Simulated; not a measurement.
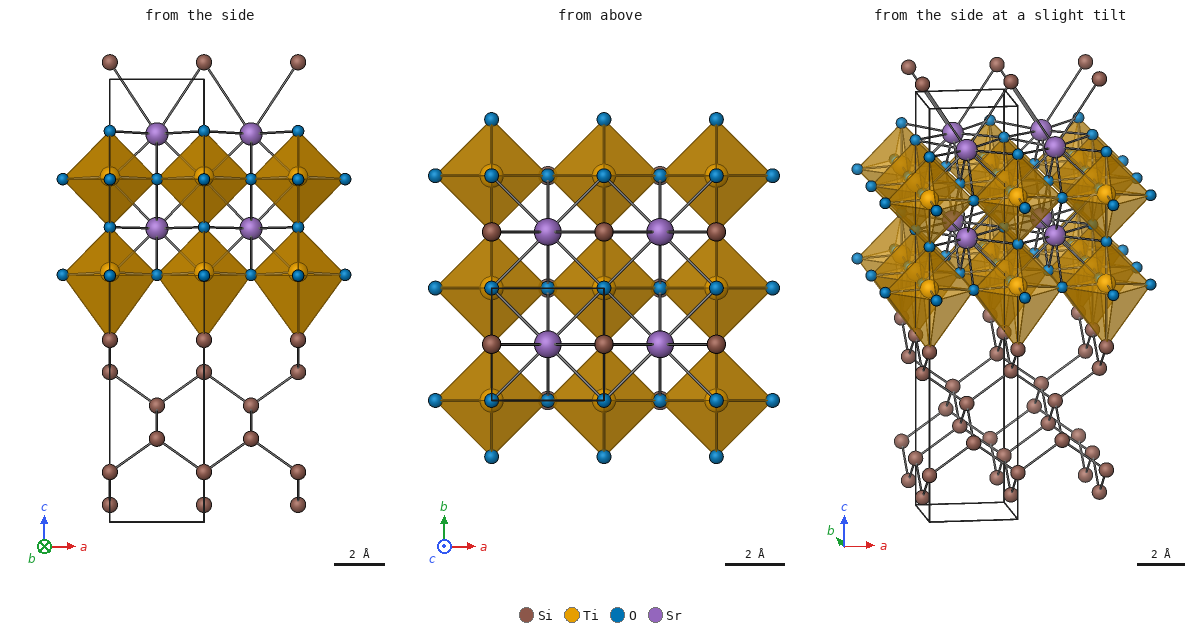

A polyhedral picture of a periodic stack of two materials, seen from the side, from above and from the side at a slight tilt; the box is the simulation cell in a reduced setting, and 2×2 cells are drawn in the plane (a layer on the cell's face shows at both ends).

What does the stack consist of?

Answer. Si (1 0 0) (Fd-3m, 6 atoms) and SrTiO3 (1 0 0) (Pm-3m, 10 atoms).

Give the in-plane cell and the period of the stack.

Answer. The in-plane vectors are 3.82 and 3.82 Å long, those of Si, to which SrTiO3 is strained; the stack repeats after 18.0 Å.

The atoms and the stacking vector were relaxed with DFT LDA, scalar-relativistic, plane waves, PAW, the in-plane cell held. The two parents, named as they started, are listed structures, not always the stable forms, and thin layers can change their stacking on relaxation.

Run time: the LDA cell relaxation behind this (16 atoms in its input) took 6.4 min of wall time on 4 threads of Arm Neoverse V1, with a peak memory of 1.1 GiB. The host was shared, and the program was a development build.
